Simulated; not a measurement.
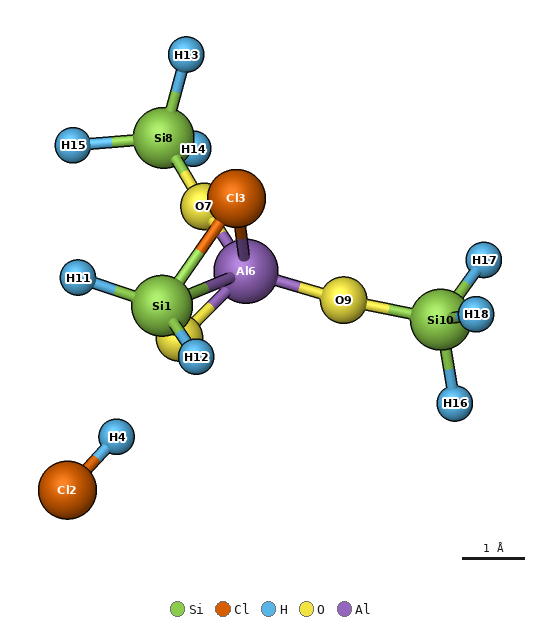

Fig. 1: The structure as given in the input (ball-and-stick view, seen at a tilt; atoms are numbered from 1 in the order of the input). Sticks mark near contacts.

**Single-point calculation, with input and output: AlSi3H9Cl2O3**

System: AlSi3H9Cl2O3.
Method: RKS PBE0-D4/def2-TZVPP.

The geometry is the product side of a reaction. The geometry comes from this level: PBE0-D4/def2-TZVP.

### Input file
```yaml
crystal:
  periodic: [false, false, false]
  atoms:
    - {symbol: Si, position_ang: [1.257261, -1.457655, 1.725798]}
    - {symbol: Cl, position_ang: [-1.444987, -1.769302, 4.019877]}
    - {symbol: Cl, position_ang: [2.305997, -0.844769, -0.032833]}
    - {symbol: H, position_ang: [-1.259672, -1.184566, 2.878859]}
    - {symbol: O, position_ang: [-0.146269, -0.739206, 1.380935]}
    - {symbol: Al, position_ang: [-0.047831, 0.097809, -0.155452]}
    - {symbol: O, position_ang: [0.156461, 1.753612, -0.102215]}
    - {symbol: Si, position_ang: [0.481890, 3.340716, -0.070388]}
    - {symbol: O, position_ang: [-0.737461, -0.661702, -1.472304]}
    - {symbol: Si, position_ang: [-1.265088, -1.386133, -2.822398]}
    - {symbol: H, position_ang: [1.996166, -0.892121, 2.868758]}
    - {symbol: H, position_ang: [1.238406, -2.931239, 1.706381]}
    - {symbol: H, position_ang: [1.742299, 3.619414, -0.810092]}
    - {symbol: H, position_ang: [-0.625481, 4.104616, -0.703059]}
    - {symbol: H, position_ang: [0.642408, 3.804105, 1.334051]}
    - {symbol: H, position_ang: [-2.667927, -1.842848, -2.639120]}
    - {symbol: H, position_ang: [-1.212423, -0.444643, -3.972516]}
    - {symbol: H, position_ang: [-0.413547, -2.565989, -3.134282]}
basis:
  gaussian: {orbitals: def2-TZVPP}
hamiltonian: {xc: pbe0, dispersion: d4}
output: {orbitals: {seedname: orbitals}}
```

Machine: 4 CPU threads and a GPU, shared host.

Command:
```bash
dft run in.yaml --threads 4 --pin off --events-out ev --progress --plain --max-ram 66560MiB --backend cuda --devices 0, --max-vram 37GiB
```

### Output
```
Functional definition: PBE0
  name "PBE0"
  cite "Adamo & Barone, J. Chem. Phys. 110, 6158 (1999) doi:10.1063/1.478522"
  cite "Perdew, Burke & Ernzerhof, Phys. Rev. Lett. 77, 3865 (1996) doi:10.1103/PhysRevLett.77.3865"
  parent pbe
  parameter a = 0.25
  parameter kappa = 0.804
  parameter beta = 0.06672455060314922
  exchange = (1 - a)*pbe_x(kappa = kappa, mu = beta*pi^2/3) + a*exact_x
  correlation = pbe_c(beta = beta)
2807 factors; their error is unknown
mean field evaluation 1: about -61534.3923 eV, gradient 9.7e1 eV
mean field evaluation 2: about -61497.2936 eV, gradient 1.7e2 eV
mean field evaluation 4: about -61549.0382 eV, gradient 6.5e0 eV
mean field evaluation 8: about -61549.1152 eV, gradient 1.2e-1 eV
mean field evaluation 16: about -61549.2524 eV, gradient 2.1e-4 eV
mean field -61549.25242126 eV, -2261.8933068995 hartree, gradient 2.4e-5 eV, S^2 0.000000; 0 other end points of the search recorded, 0 dependent functions left out
reference -61549.25247553 eV, -2261.8933088941 hartree; 61, 61 occupied and 410, 410 virtual orbitals, 2807 factors
Total energy: -61549.75226996 eV, -2261.9116760006 hartree
```

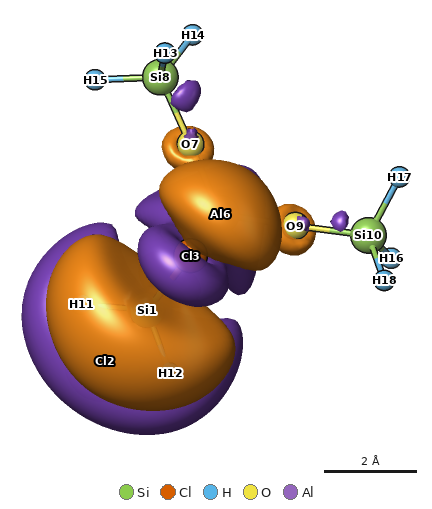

Fig. 2: The LUMO at ±0.04 Å⁻³ᐟ² (orange and purple are the two phases), seen face on. It lies mainly on Si1 (50 %) and Cl3 (15 %). Its energy is −0.70 eV.

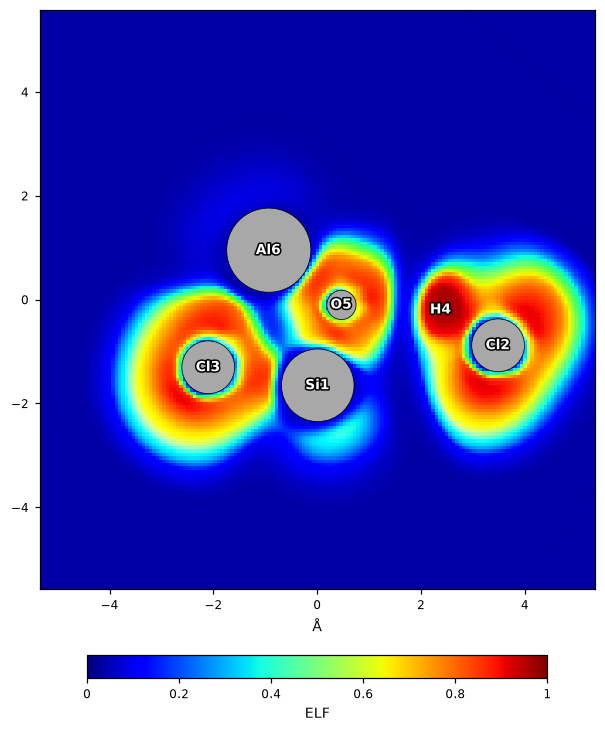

Fig. 3: Electron localisation function on the plane of atoms Cl3, Al6 and O5. Grey discs, where drawn, cover atomic cores. Atoms in the plane: Si, Cl, H, O and Al. Si–O (1.61 Å): the ELF peaks at about 0.85 between the atoms (a polar covalent bond). Al–Cl (2.54 Å): the ELF peaks at about 0.85 in the valence shell of Cl, 0.8 Å from its nucleus, and is about 0.70 at the midpoint (ionic bonding with no shared pair). Al–Si (2.77 Å): the ELF peaks at about 0.55 in the valence shell of Si, 1.1 Å from its nucleus, and is about 0.50 at the midpoint.

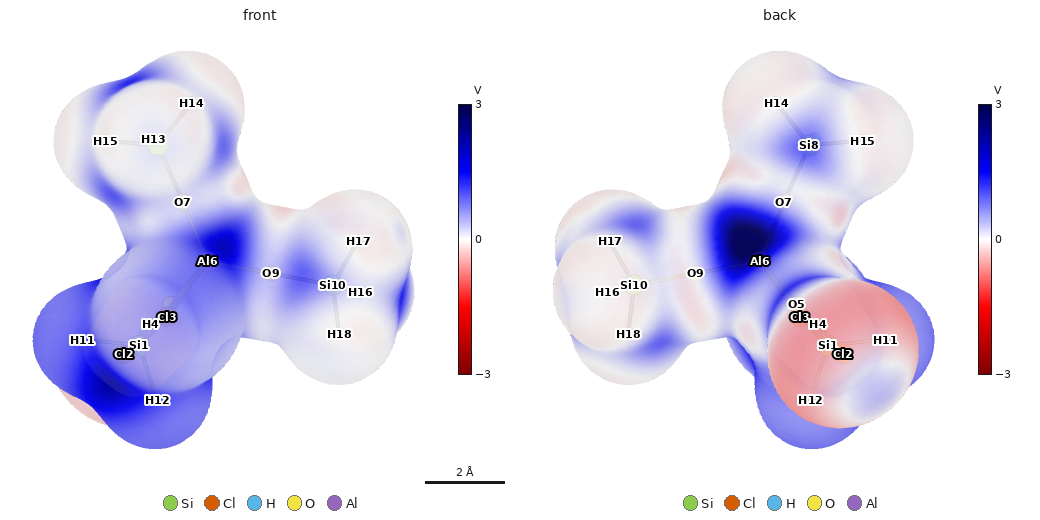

Fig. 4: The electrostatic potential painted on the density surface at 0.002 e/bohr³, seen at a tilt and from behind; red is negative and blue positive.

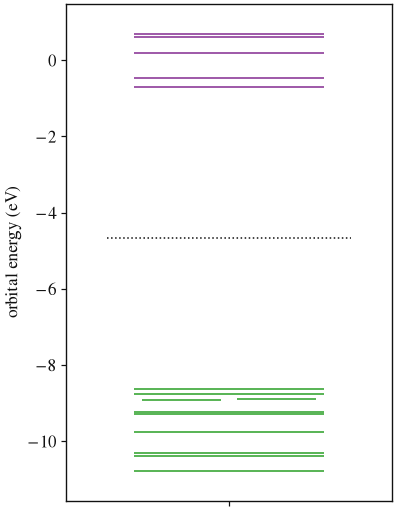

Fig. 5: Orbital energies near the frontier; the dotted line parts filled from empty levels, and levels within 0.02 eV of each other stand side by side. Highest filled −8.62 eV, lowest empty −0.70 eV, 7.92 eV apart.

### Key numbers

- outcome: converged
- total energy: −61549.7523 eV
- mean-field energy: −61549.2525 eV
- dispersion energy: −0.4998 eV
- SCF solution under orbital rotations: stable
- HOMO: −8.62 eV
- LUMO: −0.70 eV
- wall time: 12 s (CPU time 5.3 s; the host was busy)
- peak memory: 1.2 GiB

Hardware used: one NVIDIA H100 GPU, with 4 threads of AMD EPYC 7R13. The machine and GPU were shared, and the program was a development build.
